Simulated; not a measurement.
**Single-point calculation of C$_{8}$H$_{22}$AlN**

System: C$_{8}$H$_{22}$AlN (Al(NHMe2)Et3).
Method: RKS PBE-D4/def2-SVP.

The geometry comes from this level: PBE-D4/def2-SVP.

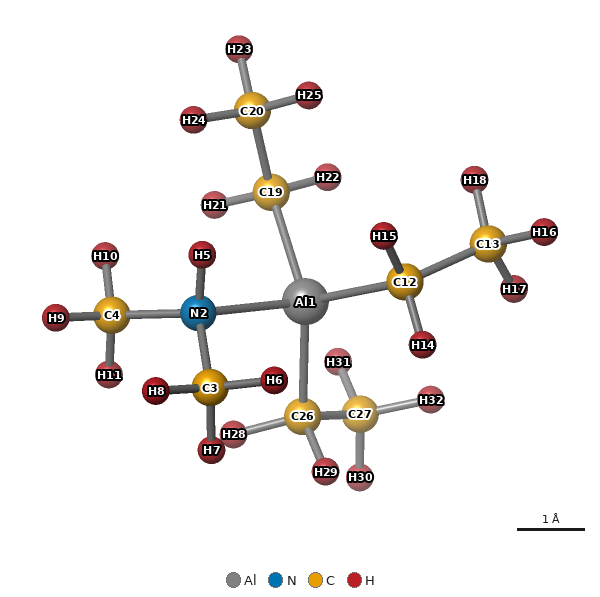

The structure as given in the input (ball-and-stick view, seen at a tilt; atoms are numbered from 1 in the order of the input). Sticks mark near contacts.

The input:
```yaml
crystal:
  periodic: [false, false, false]
  atoms:
    - {symbol: Al, position_ang: [-0.032104, -0.111981, -0.251464]}
    - {symbol: N, position_ang: [0.167242, -0.053567, 1.842853]}
    - {symbol: C, position_ang: [0.869520, -1.244188, 2.361868]}
    - {symbol: C, position_ang: [-1.112679, 0.197320, 2.533707]}
    - {symbol: H, position_ang: [0.775623, 0.767785, 1.984530]}
    - {symbol: H, position_ang: [1.842753, -1.349932, 1.847403]}
    - {symbol: H, position_ang: [0.262838, -2.143853, 2.141605]}
    - {symbol: H, position_ang: [1.034515, -1.184133, 3.459837]}
    - {symbol: H, position_ang: [-0.981071, 0.277626, 3.634812]}
    - {symbol: H, position_ang: [-1.562912, 1.129960, 2.146213]}
    - {symbol: H, position_ang: [-1.807817, -0.636878, 2.318000]}
    - {symbol: C, position_ang: [1.901424, -0.175278, -0.793800]}
    - {symbol: C, position_ang: [2.112351, 0.189435, -2.275561]}
    - {symbol: H, position_ang: [2.332392, -1.185620, -0.601420]}
    - {symbol: H, position_ang: [2.505421, 0.520133, -0.161706]}
    - {symbol: H, position_ang: [3.178903, 0.167540, -2.593539]}
    - {symbol: H, position_ang: [1.567591, -0.505655, -2.951143]}
    - {symbol: H, position_ang: [1.732060, 1.208404, -2.505177]}
    - {symbol: C, position_ang: [-0.900632, 1.661518, -0.601221]}
    - {symbol: C, position_ang: [-0.147061, 2.876104, -0.033998]}
    - {symbol: H, position_ang: [-1.962730, 1.673931, -0.262514]}
    - {symbol: H, position_ang: [-0.969783, 1.764690, -1.709586]}
    - {symbol: H, position_ang: [-0.596407, 3.856683, -0.309660]}
    - {symbol: H, position_ang: [-0.106564, 2.868243, 1.080787]}
    - {symbol: H, position_ang: [0.909014, 2.902649, -0.380988]}
    - {symbol: C, position_ang: [-1.144823, -1.750241, -0.562845]}
    - {symbol: C, position_ang: [-1.720223, -1.806767, -1.992297]}
    - {symbol: H, position_ang: [-1.987734, -1.805159, 0.167214]}
    - {symbol: H, position_ang: [-0.539963, -2.668290, -0.373697]}
    - {symbol: H, position_ang: [-2.339150, -2.711168, -2.186836]}
    - {symbol: H, position_ang: [-2.363531, -0.926043, -2.209844]}
    - {symbol: H, position_ang: [-0.916463, -1.803267, -2.761502]}
basis:
  gaussian: {orbitals: def2-SVP, initial_orbitals: start.molden}
hamiltonian: {xc: pbe, dispersion: d4}
scf: {omitted_lower_state_checks: [starts]}
output: {orbitals: {seedname: orbitals}}
```

Command:
```bash
dft run in.yaml --threads 4 --pin off --events-out ev --progress --plain --max-ram 6963MiB
```

What the program printed:
```
Functional definition: PBE
  name "PBE"
  cite "Perdew, Burke & Ernzerhof, Phys. Rev. Lett. 77, 3865 (1996) doi:10.1103/PhysRevLett.77.3865"
  parent pbe
  parameter kappa = 0.804
  parameter beta = 0.06672455060314922
  exchange = pbe_x(kappa = kappa, mu = beta*pi^2/3)
  correlation = pbe_c(beta = beta)
these checks for a lower state are left out or cut short: starts
2905 factors; their error is unknown
mean field evaluation 1: about -16715.0645 eV, gradient 1.1e1 eV
mean field evaluation 2: about -16715.4192 eV, gradient 2.6e-1 eV
mean field evaluation 4: about -16715.2887 eV, gradient 6.7e-4 eV
mean field -16715.28874426 eV, -614.2755313218 hartree, gradient 2.2e-5 eV, S^2 0.000000; 0 other end points of the search recorded, 0 dependent functions left out
reference -16715.28879372 eV, -614.2755331397 hartree; 45, 45 occupied and 209, 209 virtual orbitals, 2905 factors
Total energy: -16716.09975803 eV, -614.3053355282 hartree
Checks for a lower state left out: starts
```

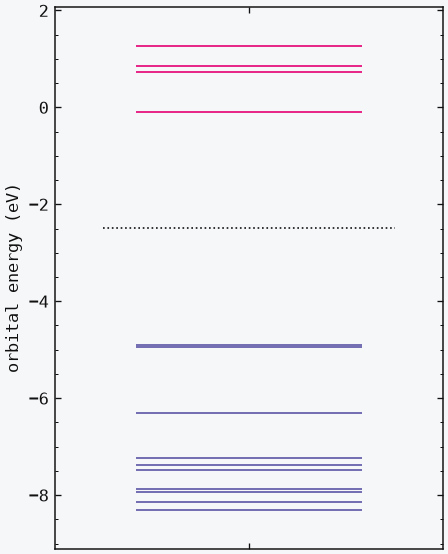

Orbital energies near the frontier; the dotted line parts filled from empty levels, and levels within 0.02 eV of each other stand side by side. Highest filled −4.90 eV, lowest empty −0.09 eV, 4.81 eV apart.

Results in brief:

```tsv
quantity	value
outcome	converged
total energy	−16716.0998 eV
mean-field energy	−16715.2888 eV
dispersion energy	−0.8110 eV
SCF solution under orbital rotations	stable
HOMO	−4.90 eV
LUMO	−0.09 eV
hardware	4 threads of Arm Neoverse V1, 23 GiB of memory available, shared host
wall time	6 s (CPU time 22 s)
peak memory	0.47 GiB
```
